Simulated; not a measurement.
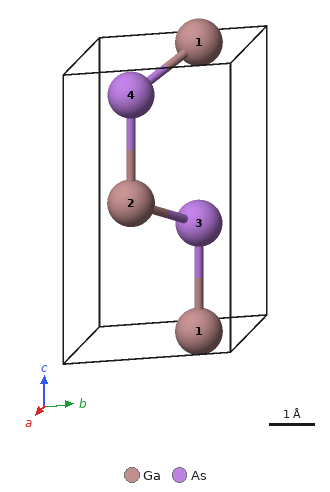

Fig. 1: The input geometry (ball-and-stick view of the cell of the calculation, seen slightly off an axis; atoms are numbered from 1 in the order of the input).

**Single-point calculation, with input and output: GaAs**

System: GaAs (P6₃mc, 4 atoms in the cell).
Method: DFT PBE, scalar-relativistic, plane waves, PAW, PAW set soft_1, no spin polarisation.

The structure derives from a Materials Project entry. Figures and captions count atoms from 1; the log counts them from 0 in places.

Output:
```
Engine: dft, x86_64-unknown-linux-gnu
Pseudopotentials: kind: paw
Pseudopotential: Ga, paw, valence charge 13, recommended cutoff 420 eV (normal), [file]
Pseudopotential: As, paw, valence charge 15, recommended cutoff 420 eV (normal), [file]
Functional definition: PBE
  parameter kappa = 0.804
  parameter beta = 0.06672455060314922
  exchange = pbe_x(kappa = kappa, mu = beta*pi^2/3)
  correlation = pbe_c(beta = beta)
Crystal: 4 atoms, lattice volume = 91.021 Å³
Basis set: ecut = 420 eV, 1775 PW (Γ), exchange–correlation on 54×54×90 points (8 copies of the dense FFT grid, shifted against one another)
Bands: 34, of which v1, the nominal top of the filled ones, is band 28 counted from 1 (27 counted from 0)
Symmetry: 12 space group operations
Space group: P63mc (ITA 186), of the structure as read, at distance tolerance 4.5e-5 Å
k-points: 48 of 486 (time reversal used)
Non-local potential: Ga, projectors of the file, l = 0: 2, l = 1: 2, l = 2: 3, l = 3: 1
Non-local potential: As, projectors of the file, l = 0: 2, l = 1: 2, l = 2: 3, l = 3: 1
PAW form: soft (Blöchl's): semilocal exchange-correlation on the pseudo side does not see the compensation charge
PAW one-centre angular grid: Ga, 590 points (default); XC on 64 Gauss nodes
PAW one-centre angular grid: As, 590 points (default); XC on 64 Gauss nodes
Initial density: superposition of atomic densities (chi_scale 0.1, normalization cell, long waves kept (reshape's long-wave potential 0.00 eV rms))
Initial wavefunctions: pseudopotential atomic-orbital guess
Functional: x = pbe(κ = 0.804, μ = 0.2195149727645171), c = pbe(β = 0.06672455060314922)
SCF iter   1: F=—  HF=-17279.828659 eV  |F-HF|=—  |Δ(HF+E_count)|=         —  Δρ=4.36e-2  dr2=9.66e-1  ethr=3.10e-3  ⟨swp⟩=6.1  Hψ=6171  notcnv=0
preconditioner: auto → Resta (q_TF=auto, 2.516 Å⁻¹)  ε∞=3.5  [insulator: Δε(μ)=0.448 eV  Ē_g=14.867 eV  σ=0.030 eV  W_gap=1.00  n_scr=22 (ndim 8)  ℏωp=23.4 eV  f_vac=0.015  D(μ)=0.00/eV (n_scr^D=0)  ε∞_Penn≈3.5]
SCF iter   2: F=—  HF=-17279.715731 eV  |F-HF|=—  |Δ(HF+E_count)|=   1.13e-1  Δρ=2.38e-2  dr2=3.46e-1  ethr=1.73e-3  ⟨swp⟩=2.0  Hψ=2237  notcnv=0  defer=67
SCF iter   3: F=—  HF=-17279.657987 eV  |F-HF|=—  |Δ(HF+E_count)|=   5.77e-2  Δρ=3.37e-3  dr2=1.29e-2  ethr=6.17e-4  ⟨swp⟩=3.0  Hψ=2650  notcnv=0  defer=67
SCF iter   4: F=—  HF=-17279.649921 eV  |F-HF|=—  |Δ(HF+E_count)|=   8.07e-3  Δρ=2.09e-3  dr2=3.81e-3  ethr=2.30e-5  ⟨swp⟩=2.0  Hψ=2650  notcnv=0  defer=67
SCF iter   5: F=—  HF=-17279.653115 eV  |F-HF|=—  |Δ(HF+E_count)|=   3.19e-3  Δρ=6.19e-4  dr2=3.54e-4  ethr=6.80e-6  ⟨swp⟩=2.0  Hψ=2170  notcnv=0  defer=67
SCF iter   6: F=—  HF=-17279.653504 eV  |F-HF|=—  |Δ(HF+E_count)|=   3.89e-4  Δρ=8.72e-5  dr2=1.05e-5  ethr=6.32e-7  ⟨swp⟩=2.0  Hψ=2476  notcnv=0  defer=67
SCF iter   7: F=—  HF=-17279.653528 eV  |F-HF|=—  |Δ(HF+E_count)|=   2.37e-5  Δρ=3.74e-5  dr2=1.47e-6  ethr=1.88e-8  ⟨swp⟩=2.0  Hψ=2921  notcnv=0  defer=67
SCF iter   8: F=—  HF=-17279.653527 eV  |F-HF|=—  |Δ(HF+E_count)|=   6.35e-7  Δρ=2.16e-5  dr2=3.62e-7  ethr=2.63e-9  ⟨swp⟩=2.0  Hψ=2911  notcnv=0  defer=67
SCF iter   9: F=-17279.653528 eV  HF=-17279.653528 eV  |F-HF|=2.28e-8  |Δ(HF+E_count)|=   8.75e-7  Δρ=3.75e-6  dr2=1.10e-8  ethr=1.79e-10  ⟨swp⟩=13.9  Hψ=12230  notcnv=0
SCF 1 converged in 9 iterations: F = -17279.653528 eV  dr2 = 1.10e-8
  greatest PAW one-centre occupation: 0.999 electrons in one spin orbital (limit 2), on the As atom at site 3 (counted from 0), in its partial waves of l = 2
SCF converged after 9 iterations
Free energy (F): -17279.653528 eV
Harris-Foulkes:  -17279.653528 eV  (|F-HF|=2.28e-8)
Internal energy: -17279.653528 eV  (E = F + TS)
E sigma→0 (E₀):  -17279.653528 eV
Fermi energy:    8.149965 eV
--- Per-component energies (eV) ---
  E_band       = -643.266476
  E_kinetic    = 419.530860
  E_local      = -7351.817618  (includes V_loc(G=0)·N_el)
  E_nonlocal   = -972.492094
  E_hartree    = 4279.932935
  E_xc         = -267.787977
  E_vxc        = -259.904938  (∫ρ·V_xc dr)
  E_paw        = -8009.814656  (= ΣΔE_a)
  E_vpaw       = -1038.452049  (= ΣTr[D̂ρ^β])
  E_aug_tail   = -0.000442  (compensation charges beyond the density's cutoff)
  E_ewald      = -5377.204537
  E_smearing   = -0.000000  (= −TS)
  E_closure    = -0.000000  (closes the sum)
  Σ components = -17279.653528   (vs F -17279.653528, Δ=0.00e0)
--- Forces (eV/Å), atoms counted from 1 ---
  atom   1  Ga     0.00000000     0.00000000     0.17221927
  atom   2  Ga    -0.00000000    -0.00000000     0.17221927
  atom   3  As     0.00000000    -0.00000000    -0.17223109
  atom   4  As     0.00000000    -0.00000000    -0.17223109
  max |Σ_I F_I| component: 2.37e-5 eV/Å
--- Stress (GPa, compression-positive) ---
        3.838546       0.000000       0.000000
        0.000000       3.838546       0.000000
        0.000000       0.000000       0.654310
  P = ⅓ Tr σ = 2.7771 GPa (27.771 kbar)
--- Band table (eV; the first three rows and the last of 48) ---
  k-point 0: bands = ["-27.3068", "-27.3066", "-27.3039", "-27.3039", "-27.3034", "-27.3034", "-27.2948", "-27.2948", "-27.2944", "-27.2944", "-7.0203", "-6.9466", "-6.9466", "-6.9466", "-6.9347", "-6.9347", "-6.8770", "-6.8770", "-6.8662", "-6.8662", "-4.8566", "-3.2289", "1.2595", "6.7725", "6.7725", "7.6893", "7.9379", "7.9379", "8.3606", "8.8018", "11.5127", "11.5127", "11.6194", "13.3217"]
  k-point 1: bands = ["-27.3068", "-27.3066", "-27.3038", "-27.3038", "-27.3034", "-27.3034", "-27.2948", "-27.2948", "-27.2944", "-27.2944", "-7.0158", "-6.9521", "-6.9459", "-6.9459", "-6.9356", "-6.9356", "-6.8762", "-6.8762", "-6.8668", "-6.8668", "-4.7799", "-3.3990", "1.5862", "6.4757", "6.8343", "6.8343", "7.8353", "7.8353", "8.8827", "9.3659", "11.6020", "11.6161", "11.6161", "13.1500"]
  k-point 2: bands = ["-27.3068", "-27.3067", "-27.3038", "-27.3038", "-27.3035", "-27.3035", "-27.2947", "-27.2947", "-27.2945", "-27.2945", "-7.0033", "-6.9667", "-6.9440", "-6.9440", "-6.9381", "-6.9381", "-6.8740", "-6.8740", "-6.8685", "-6.8685", "-4.5564", "-3.7874", "2.4401", "4.9999", "7.0117", "7.0117", "7.5807", "7.5807", "9.1181", "9.7703", "11.8960", "11.8960", "12.2495", "12.7488"]
  k-point 47: bands = ["-27.3060", "-27.3060", "-27.3036", "-27.3036", "-27.3034", "-27.3034", "-27.2942", "-27.2942", "-27.2941", "-27.2941", "-7.0422", "-7.0422", "-6.9195", "-6.9195", "-6.9133", "-6.9133", "-6.8743", "-6.8743", "-6.8738", "-6.8738", "-2.5040", "-2.5040", "1.2080", "1.2080", "4.0640", "4.0640", "6.1326", "6.1326", "9.8825", "9.8825", "12.5638", "12.5638", "14.2826", "14.2826"]
```

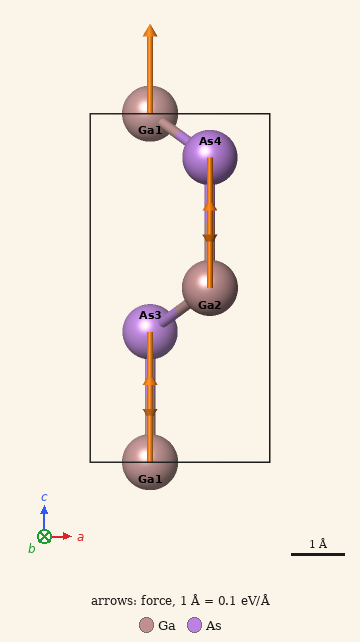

Fig. 2: Forces on the atoms as orange arrows (ball-and-stick view of the cell of the calculation, along the b axis; atoms are numbered from 1 in the order of the input). The largest act on As3, As4 (0.17 eV/Å); Ga1, Ga2 (0.17 eV/Å). The geometry is not a stationary point of this energy.

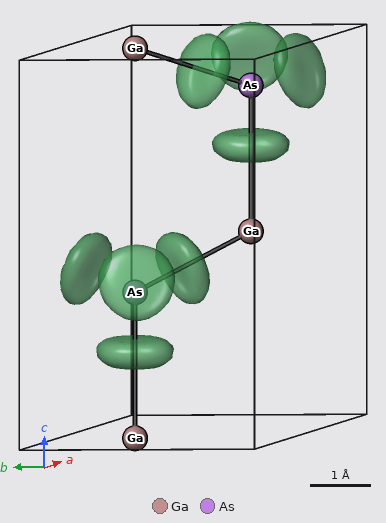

Fig. 3: Isosurface of the electron localisation function at 0.7 (green), seen at an oblique angle. Only the valence region is drawn (cores and ρ < 0.01 e/Å³ removed). Sticks mark near contacts. The outline is the cell set on symmetry axes. The ELF exceeds this value in eight regions between bonded As–Ga atoms (shared pairs), counted in one cell of 4 atoms.  Values along the shortest contacts: Ga–As (2.44 Å): the ELF peaks at about 0.80 between the atoms (localised, shared-pair bonding). Ga–As (2.50 Å): the ELF peaks at about 0.80 between the atoms (localised, shared-pair bonding). In a PAW calculation such maps are meaningful between the atoms, not at the nuclei.

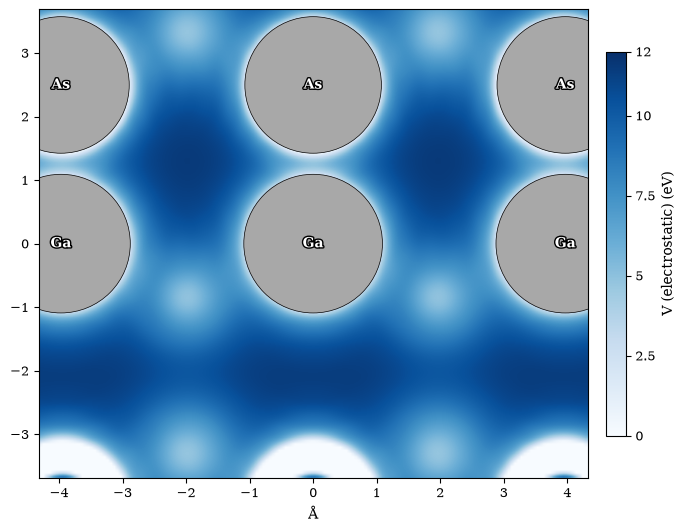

Fig. 4: Electrostatic potential energy of an electron on the (100) plane of the conventional cell. Grey discs, where drawn, cover atomic cores. Outside the cores the potential energy rises away from the atoms and is highest about 2.3 Å from the nearest atoms; outside the discs it spans about 11 eV, and its zero is arbitrary.

The run was set up as follows.

Input file:
```yaml
crystal:
  lattice:
    - [3.9685440761, 0.0, 0.0]
    - [-1.9842720381, 3.4368599859, 0.0]
    - [0.0, 0.0, 6.6734502106]
  atoms:
    - { symbol: Ga, position: [0.3333333333, 0.6666666667, 0.9999082722] }
    - { symbol: Ga, position: [0.6666666667, 0.3333333333, 0.4999082722] }
    - { symbol: As, position: [0.3333333333, 0.6666666667, 0.3740917278] }
    - { symbol: As, position: [0.6666666667, 0.3333333333, 0.8740917278] }
basis:
  ecutwfc: 420
kpoints:
  mp_grid: { grid: [9, 9, 6] }
hamiltonian:
  xc: pbe
  pseudopotentials: { kind: paw, paw: { folder: soft_1 } }
scf:
  occupations: { method: gaussian, width: 0.03 }
output:
  forces: true
  stress: true
  eigenvalues: true
  write_density: true
  write_potential: true
  elf: true
  volumetric_format: npy
```

Launched with:
```bash
dft run input.yaml --threads 1 --pin off --max-ram 2048MiB --backend cpu --events-out ev --progress --plain --runs-dir out
```

Results in brief:

- outcome: converged
- space group (tolerance 0.01 Å): P6₃mc (186)
- electrons treated: 56
- free energy: −17279.6535 eV
- Fermi energy: 8.150 eV
- gap on the k-point mesh: 0.42 eV
- pressure: 2.78 GPa
- largest force (length of the vector): 0.172 eV/Å
- hardware: 1 thread of Intel Xeon (Granite Rapids), 32 GiB of memory available, shared host
- wall time: 8.5 s
- peak memory: 0.45 GiB
